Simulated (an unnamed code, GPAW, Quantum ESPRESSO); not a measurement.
# Bands by layer and vacuum level of the (100) face of CsCl-type TiAl (6-atom slab), part 4 of 7

Wanted: the bands by layer, the work function or ionisation potential, and valence spectra of the (100) face of CsCl-type TiAl (6-atom slab).

unnamed code, Quantum ESPRESSO 7.5 and GPAW 26.7.0; DFT, LDA, plane-wave PAW, default files, scalar-relativistic (the session's first sound run).

So far, work function, upper face (eV): step 3 (relaxing the atoms) 4.16; step 4 (layer-resolved bands, DOS and potential) 4.16.

## (5) Quantum ESPRESSO: self-consistent run

This step: DFT, LDA, plane waves, ultrasoft GBRV pseudopotentials, scalar-relativistic (Quantum ESPRESSO 7.5).

The main run's cell is run in Quantum ESPRESSO, with other potentials, to see which digits hang on the program.

scf.in

```
&control
  calculation = 'scf'
  prefix = 'pes'
  outdir = './tmp'
  pseudo_dir = './pp'
  tprnfor = .true.
  tefield = .true.
  dipfield = .true.
/
&system
  ibrav = 0
  nat = 6
  ntyp = 2
  ecutwfc = 40.0
  ecutrho = 200.0
  occupations = 'smearing'
  nbnd = 31
  smearing = 'fd'
  degauss = 0.00367
  edir = 3
  emaxpos = 0.98
  eopreg = 0.04
  eamp = 0.0
/
&electrons
  conv_thr = 6e-09
  mixing_beta = 0.3
  electron_maxstep = 120
  mixing_mode = 'local-TF'
/
ATOMIC_SPECIES
Ti 47.8670 ti_lda_v1.4.uspp.F.UPF
Al 26.9815 al_lda_v1.uspp.F.UPF
CELL_PARAMETERS angstrom
 3.179064000 0.000000000 0.000000000
 0.000000000 3.179064000 0.000000000
 0.000000000 0.000000000 21.947660000
ATOMIC_POSITIONS crystal
Ti 1.000000000 1.000000000 0.667085756
Al 0.500000000 0.500000000 0.601664825
Ti 1.000000000 1.000000000 0.532983707
Al 0.500000000 0.500000000 0.463788121
Ti 1.000000000 1.000000000 0.391364364
Al 0.500000000 0.500000000 0.318940607
K_POINTS automatic
12 12 1 0 0 0
```

Launch:

```console
$ OMP_NUM_THREADS=1 mpirun -n 8 pw.x -nk 8 -in scf.in > scf.out
```

Log:

```text
Program PWSCF v.7.5 starts

     This program is part of the open-source Quantum ESPRESSO suite
     for quantum simulation of materials; please cite
         "P. Giannozzi et al., J. Phys.:Condens. Matter 21 395502 (2009);
         "P. Giannozzi et al., J. Phys.:Condens. Matter 29 465901 (2017);
         "P. Giannozzi et al., J. Chem. Phys. 152 154105 (2020);
          URL
     in publications or presentations arising from this work. More details at

     Parallel version (MPI & OpenMP), running on       8 processor cores
     Number of MPI processes:                 8
     Threads/MPI process:                     1

     MPI processes distributed on     1 nodes
     173347 MiB available memory on the printing compute node when the environment starts

     Current dimensions of program PWSCF are:
     Max number of different atomic species (ntypx) = 10
     Max number of k-points (npk) =  40000
     Max angular momentum in pseudopotentials (lmaxx) =  4
     Presently no symmetry can be used with electric field

     K-points division:     npool     =       8
     Subspace diagonalization in iterative solution of the eigenvalue problem:
     a serial algorithm will be used

     G-vector sticks info
     --------------------
     sticks:   dense  smooth     PW     G-vecs:    dense   smooth      PW
     Sum         577     465    145                71563    51031    8957

     Using Slab Decomposition

     bravais-lattice index     =            0
     lattice parameter (alat)  =       6.0076  a.u.
     unit-cell volume          =    1496.8675 (a.u.)^3
     number of atoms/cell      =            6
     number of atomic types    =            2
     number of electrons       =        45.00
     number of Kohn-Sham states=           31
     kinetic-energy cutoff     =      40.0000  Ry
     charge density cutoff     =     200.0000  Ry
     scf convergence threshold =      6.0E-09
     mixing beta               =       0.3000
     number of iterations used =            8  local-TF  mixing
     Exchange-correlation= SLA  PZ   NOGX NOGC
                           (   1   1   0   0   0   0   0)

     celldm(1)=   6.007560  celldm(2)=   0.000000  celldm(3)=   0.000000
     celldm(4)=   0.000000  celldm(5)=   0.000000  celldm(6)=   0.000000

     crystal axes: (cart. coord. in units of alat)
               a(1) = (   1.000000   0.000000   0.000000 )
               a(2) = (   0.000000   1.000000   0.000000 )
               a(3) = (   0.000000   0.000000   6.903812 )

     reciprocal axes: (cart. coord. in units 2 pi/alat)
               b(1) = (  1.000000  0.000000  0.000000 )
               b(2) = (  0.000000  1.000000  0.000000 )
               b(3) = (  0.000000  0.000000  0.144848 )

     PseudoPot. # 1 for Ti read from file:
     ./pp/ti_lda_v1.4.uspp.F.UPF
     Pseudo is Ultrasoft + core correction, Zval = 12.0
     Generated by new atomic code, or converted to UPF format
     Using radial grid of  851 points,  6 beta functions with:
                l(1) =   0
                l(2) =   0
                l(3) =   1
                l(4) =   1
                l(5) =   2
                l(6) =   2
     Q(r) pseudized with  6 coefficients,  rinner =    1.000   1.000   1.000
                                                       1.000   1.000

     PseudoPot. # 2 for Al read from file:
     ./pp/al_lda_v1.uspp.F.UPF
     Pseudo is Ultrasoft + core correction, Zval =  3.0
     Generated by new atomic code, or converted to UPF format
     Using radial grid of  893 points,  3 beta functions with:
                l(1) =   0
                l(2) =   1
                l(3) =   2
     Q(r) pseudized with  8 coefficients,  rinner =    0.900   0.900   0.900
                                                       0.900   0.900

     atomic species   valence    mass     pseudopotential
     Ti               12.00    47.86700     Ti( 1.00)
     Al                3.00    26.98150     Al( 1.00)

     No symmetry found

   Cartesian axes

     site n.     atom                  positions (alat units)
         1        Ti     tau(   1) = (   1.0000000   1.0000000   4.6054346  )
         2        Al     tau(   2) = (   0.5000000   0.5000000   4.1537808  )
         3        Ti     tau(   3) = (   1.0000000   1.0000000   3.6796193  )
         4        Al     tau(   4) = (   0.5000000   0.5000000   3.2019060  )
         5        Ti     tau(   5) = (   1.0000000   1.0000000   2.7019060  )
         6        Al     tau(   6) = (   0.5000000   0.5000000   2.2019060  )

     number of k points=    74  Fermi-Dirac smearing, width (Ry)=  0.0037
                       cart. coord. in units 2pi/alat
        k(    1) = (   0.0000000   0.0000000   0.0000000), wk =   0.0138889
        k(    2) = (   0.0000000   0.0833333   0.0000000), wk =   0.0277778
        k(    3) = (   0.0000000   0.1666667   0.0000000), wk =   0.0277778
        k(    4) = (   0.0000000   0.2500000   0.0000000), wk =   0.0277778
        k(    5) = (   0.0000000   0.3333333   0.0000000), wk =   0.0277778
        k(    6) = (   0.0000000   0.4166667   0.0000000), wk =   0.0277778
        k(    7) = (   0.0000000  -0.5000000   0.0000000), wk =   0.0138889
        k(    8) = (   0.0833333   0.0000000   0.0000000), wk =   0.0277778
        k(    9) = (   0.0833333   0.0833333   0.0000000), wk =   0.0277778
        k(   10) = (   0.0833333   0.1666667   0.0000000), wk =   0.0277778
        k(   11) = (   0.0833333   0.2500000   0.0000000), wk =   0.0277778
        k(   12) = (   0.0833333   0.3333333   0.0000000), wk =   0.0277778
        k(   13) = (   0.0833333   0.4166667   0.0000000), wk =   0.0277778
        k(   14) = (   0.0833333  -0.5000000   0.0000000), wk =   0.0277778
        k(   15) = (   0.0833333  -0.4166667   0.0000000), wk =   0.0277778
        k(   16) = (   0.0833333  -0.3333333   0.0000000), wk =   0.0277778
[...]
k(   67) = (   0.4166667  -0.0833333   0.0000000), wk =   0.0277778
        k(   68) = (  -0.5000000   0.0000000   0.0000000), wk =   0.0138889
        k(   69) = (  -0.5000000   0.0833333   0.0000000), wk =   0.0277778
        k(   70) = (  -0.5000000   0.1666667   0.0000000), wk =   0.0277778
        k(   71) = (  -0.5000000   0.2500000   0.0000000), wk =   0.0277778
        k(   72) = (  -0.5000000   0.3333333   0.0000000), wk =   0.0277778
        k(   73) = (  -0.5000000   0.4166667   0.0000000), wk =   0.0277778
        k(   74) = (  -0.5000000  -0.5000000   0.0000000), wk =   0.0138889

     Dense  grid:    71563 G-vectors     FFT dimensions: (  27,  27, 192)

[...]
3.0276   3.2689   3.4651   3.4869   3.6391   4.0103   4.6178

          k = 0.0000-0.5000 0.0000 (  6384 PWs)   bands (ev):

[...]
2.9005   3.2124   3.3532   3.5318   3.5542   4.0301   4.7104

          k = 0.0833 0.0000 0.0000 (  6368 PWs)   bands (ev):

[...]
3.3870   3.6000   3.6872   4.3486   4.3565   4.5072   4.5494

          k = 0.0833 0.0833 0.0000 (  6375 PWs)   bands (ev):

[...]
3.4661   3.4770   3.8314   4.1499   4.3940   4.3984   4.4128

          k = 0.0833 0.1667 0.0000 (  6383 PWs)   bands (ev):

[...]
3.4106   3.5888   3.7819   3.9416   4.0872   4.2340   4.2981

          k = 0.0833 0.2500 0.0000 (  6359 PWs)   bands (ev):

[...]
3.2731   3.4661   3.5826   3.7675   3.9388   4.0747   4.3335

          k = 0.0833 0.3333 0.0000 (  6367 PWs)   bands (ev):

[...]
3.1457   3.3195   3.4552   3.6931   3.7959   3.9960   4.5075

          k = 0.0833 0.4167 0.0000 (  6370 PWs)   bands (ev):

[...]
3.1447   3.3534   3.3994   3.6051   3.7662   3.9379   4.5935

          k = 0.0833-0.5000 0.0000 (  6378 PWs)   bands (ev):

[...]
3.1332   3.3424   3.4802   3.4940   3.7723   3.9345   4.6156

          k = 0.0833-0.4167 0.0000 (  6370 PWs)   bands (ev):

[...]
3.1447   3.3534   3.3994   3.6051   3.7662   3.9379   4.5935

          k = 0.0833-0.3333 0.0000 (  6367 PWs)   bands (ev):

[...]
3.1457   3.3195   3.4552   3.6931   3.7959   3.9960   4.5075

          k = 0.0833-0.2500 0.0000 (  6359 PWs)   bands (ev):

[...]
k = 0.0833-0.1667 0.0000 (  6383 PWs)   bands (ev):

[...]
k = 0.0833-0.0833 0.0000 (  6375 PWs)   bands (ev):

[...]
k = 0.1667 0.0000 0.0000 (  6372 PWs)   bands (ev):

[...]
k = 0.1667 0.0833 0.0000 (  6383 PWs)   bands (ev):

[...]
k = 0.1667 0.1667 0.0000 (  6367 PWs)   bands (ev):

[...]
k = 0.1667 0.2500 0.0000 (  6380 PWs)   bands (ev):

[...]
k = 0.1667-0.5000 0.0000 (  6412 PWs)   bands (ev):

[...]
k = 0.1667-0.4167 0.0000 (  6398 PWs)   bands (ev):

[...]
k = 0.1667-0.3333 0.0000 (  6381 PWs)   bands (ev):

[...]
k = 0.1667-0.2500 0.0000 (  6380 PWs)   bands (ev):

[...]
k = 0.1667-0.1667 0.0000 (  6367 PWs)   bands (ev):

[...]
k = 0.1667-0.0833 0.0000 (  6383 PWs)   bands (ev):

[...]
k = 0.2500-0.5000 0.0000 (  6444 PWs)   bands (ev):

[...]
k = 0.2500-0.4167 0.0000 (  6428 PWs)   bands (ev):

[...]
k = 0.2500-0.3333 0.0000 (  6432 PWs)   bands (ev):

[...]
k = 0.3333 0.3333 0.0000 (  6436 PWs)   bands (ev):

[...]
k = 0.3333 0.4167 0.0000 (  6448 PWs)   bands (ev):

[...]
k = 0.3333-0.1667 0.0000 (  6381 PWs)   bands (ev):

[...]
k = 0.3333-0.0833 0.0000 (  6367 PWs)   bands (ev):

[...]
k = 0.4167 0.0000 0.0000 (  6368 PWs)   bands (ev):

[...]
k = 0.4167 0.0833 0.0000 (  6370 PWs)   bands (ev):

[...]
k = 0.4167 0.1667 0.0000 (  6398 PWs)   bands (ev):

[...]
k = 0.4167 0.2500 0.0000 (  6428 PWs)   bands (ev):

[...]
k = 0.4167 0.3333 0.0000 (  6448 PWs)   bands (ev):

[...]
k = 0.4167 0.4167 0.0000 (  6458 PWs)   bands (ev):

[...]
k = 0.4167-0.5000 0.0000 (  6436 PWs)   bands (ev):

[...]
k = 0.4167-0.4167 0.0000 (  6458 PWs)   bands (ev):

[...]
k = 0.4167-0.3333 0.0000 (  6448 PWs)   bands (ev):

[...]
k = 0.4167-0.2500 0.0000 (  6428 PWs)   bands (ev):

[...]
k = 0.4167-0.1667 0.0000 (  6398 PWs)   bands (ev):

[...]
k = 0.4167-0.0833 0.0000 (  6370 PWs)   bands (ev):

[...]
3.1447   3.3534   3.3994   3.6051   3.7662   3.9379   4.5935

          k =-0.5000 0.0000 0.0000 (  6384 PWs)   bands (ev):

[...]
2.9005   3.2124   3.3532   3.5318   3.5542   4.0300   4.7104

          k =-0.5000 0.0833 0.0000 (  6378 PWs)   bands (ev):

[...]
3.1332   3.3424   3.4802   3.4940   3.7723   3.9345   4.6157

          k =-0.5000 0.1667 0.0000 (  6412 PWs)   bands (ev):

[...]
3.2950   3.3527   3.5548   3.8162   3.8873   4.2442   4.3548

          k =-0.5000 0.2500 0.0000 (  6444 PWs)   bands (ev):

[...]
3.2480   3.4417   3.7762   4.0226   4.0685   4.1545   4.8043

          k =-0.5000 0.3333 0.0000 (  6448 PWs)   bands (ev):

[...]
-30.1674 -30.0286 -29.9804 -29.8629  -2.4526  -1.6633  -0.8656  -0.5199
    -0.1952   0.4542   0.6055   0.8744   1.3191   2.3582   3.1299   3.5694
     3.6193   3.7779   3.8202   3.9126   4.3527   4.3588   5.3664

          k =-0.5000 0.4167 0.0000 (  6436 PWs)   bands (ev):

   -53.6456 -53.5528 -53.2999 -30.2922 -30.2902 -30.2802 -30.2095 -30.2091
   -30.1971 -30.0239 -30.0110 -29.8596  -2.2285  -1.3659  -0.4648  -0.1959
     0.0264   0.2893   0.4395   0.9326   1.1966   2.0414   3.0566   3.3862
     3.7295   3.7624   4.1982   4.4930   4.6899   4.8241   5.4327

          k =-0.5000-0.5000 0.0000 (  6392 PWs)   bands (ev):

   -53.6447 -53.5518 -53.2989 -30.2908 -30.2908 -30.2888 -30.2079 -30.2079
   -30.2078 -30.0222 -30.0222 -29.8584  -2.1342  -1.2422  -0.2115  -0.2115
     0.1302   0.2481   0.2481   1.2309   1.2309   1.7431   3.0124   3.1216
     3.7581   3.7581   4.5578   4.5578   4.7998   5.2808   5.4505

     the Fermi energy is     2.7857 ev

!    total energy              =    -377.58341569 Ry
     estimated scf accuracy    <          5.3E-09 Ry
     smearing contrib. (-TS)   =      -0.00455086 Ry
     internal energy E=F+TS    =    -377.57886483 Ry

     The total energy is F=E-TS. E is the sum of the following terms:
     one-electron contribution =   -1862.00862724 Ry
     hartree contribution      =     931.78081196 Ry
     xc contribution           =     -66.25288304 Ry
     ewald contribution        =     618.90178313 Ry
     electric field correction =       0.00005036 Ry

     convergence has been achieved in  29 iterations

     negative rho (up, down):  5.412E-03 0.000E+00

     Forces acting on atoms (cartesian axes, Ry/au):

     atom    1 type  1   force =    -0.00000004    0.00000006    0.00011485
     atom    2 type  2   force =     0.00000000   -0.00000000   -0.00035551
     atom    3 type  1   force =     0.00000004    0.00000002   -0.00027475
     atom    4 type  2   force =     0.00000000   -0.00000001   -0.00705648
     atom    5 type  1   force =    -0.00000002   -0.00000008   -0.02355739
     atom    6 type  2   force =     0.00000001    0.00000001    0.03112928

     Total force =     0.039674     Total SCF correction =     0.000399

     XML data file, charge density, pseudopotentials, collected wavefunctions

     Called by init_run:

     Called by electrons:

     Called by c_bands:

     Called by *egterg:

     Called by h_psi:

     General routines

     Parallel routines

=------------------------------------------------------------------------------=
   JOB DONE.
=------------------------------------------------------------------------------=
[key lines of the parts left out:]
Dipole field         -0.0007 Ry au,
```

This step gave:

```yaml
free_energy: -5137.2841 eV
fermi_energy: 2.786 eV
```

## (6) Quantum ESPRESSO: planar potential

pp.x writes the bare plus Hartree potential and average.x takes its planar mean, whose flat part in the vacuum is the vacuum level.

pp.in

```
&inputpp
  prefix = 'pes'
  outdir = './tmp'
  filplot = 'v.dat'
  plot_num = 11
/
```

average.in

```
1
v.dat
1.0
400
3
3.779
```

Launch:

```console
$ OMP_NUM_THREADS=1 pp.x -in pp.in > pp.out
$ OMP_NUM_THREADS=1 average.x < average.in > average.out
```

Log:

```text
[banner, memory and clock lines left out]
Program POST-PROC v.7.5 starts

          URL

     ./tmp/pes.save/

     IMPORTANT: XC functional enforced from input :
     Exchange-correlation= PZ
                           (   1   1   0   0   0   0   0)
     Any further DFT definition will be discarded
     Please, verify this is what you really want

     G-vector sticks info

     Check: negative core charge=   -0.000002

     negative rho (up, down):  5.412E-03 0.000E+00

     Adding external electric field

     Computed dipole along edir(3) :
        Dipole               -0.0774 Ry au,         -0.1969 Debye
        Dipole field         -0.0007 Ry au,

        Potential amp.        0.0518 Ry
        Total length         39.8161 bohr

     Calling punch_plot, plot_num =  11

     Adding external electric field

     Computed dipole along edir(3) :
        Dipole               -0.0774 Ry au,         -0.1969 Debye
        Dipole field         -0.0007 Ry au,

        Potential amp.        0.0518 Ry
        Total length         39.8161 bohr

     Writing data to file  v.dat
     Message from routine chdens:
     namelist plot not found or invalid, exiting
```

Numbers from this step:

* work function, upper face: 4.170 eV
* work function, lower face: 3.437 eV

The planar mean, electrostatic potential oscillates, so the rows of the table below give means over windows of 2 Å about each position, cut where the curve ends. Its maxima inside the range that stand out by 2 % of the span (Å: eV): 7.7: -4.70, 9.4: -4.74, 10.9: -5.46, 12.5: -5.51, 13.8: -6.22. Its minima: 7.0: -9.22, 8.6: -13.8, 10.2: -9.22, 11.7: -13.9, 13.2: -9.17, 14.6: -13.8.

From the Fermi level. Planar mean, electrostatic potential against z; means over each step:

```tsv
z (Å)	planar mean, electrostatic potential (eV)
0	3.52
2	3.44
4	3.38
6	-1.11
8	-9.07
10	-6.99
12	-9.27
14	-9.63
16	0.658
18	4.11
20	4.17
```

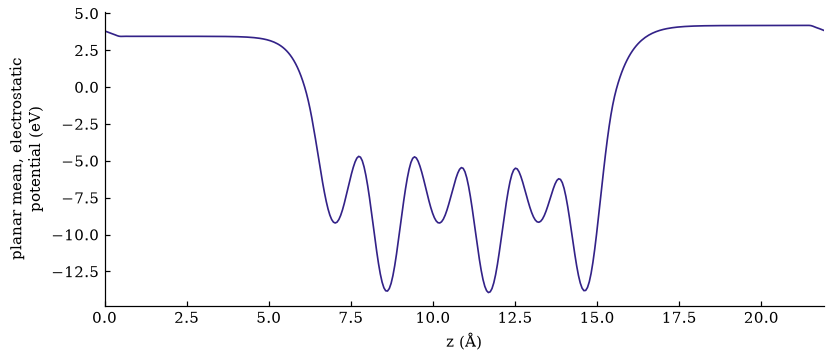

Planar mean, electrostatic potential against z.

[end of part 4 of 7]

[Logs are printed without paths, hosts, clocks, repeated set-up lines and the standing remarks that a program may print on its own settings, such as how far it seeks lower states.]

[Hosts, paths, dates, database ids (printed as entryN), source tags and the programs' standing remarks are cut or masked in the printed files.]

[Maps of the electrostatic potential energy from the unnamed code leave out the sawtooth potential of an applied field or a dipole correction, so their vacuum need not be flat; work functions include it.]
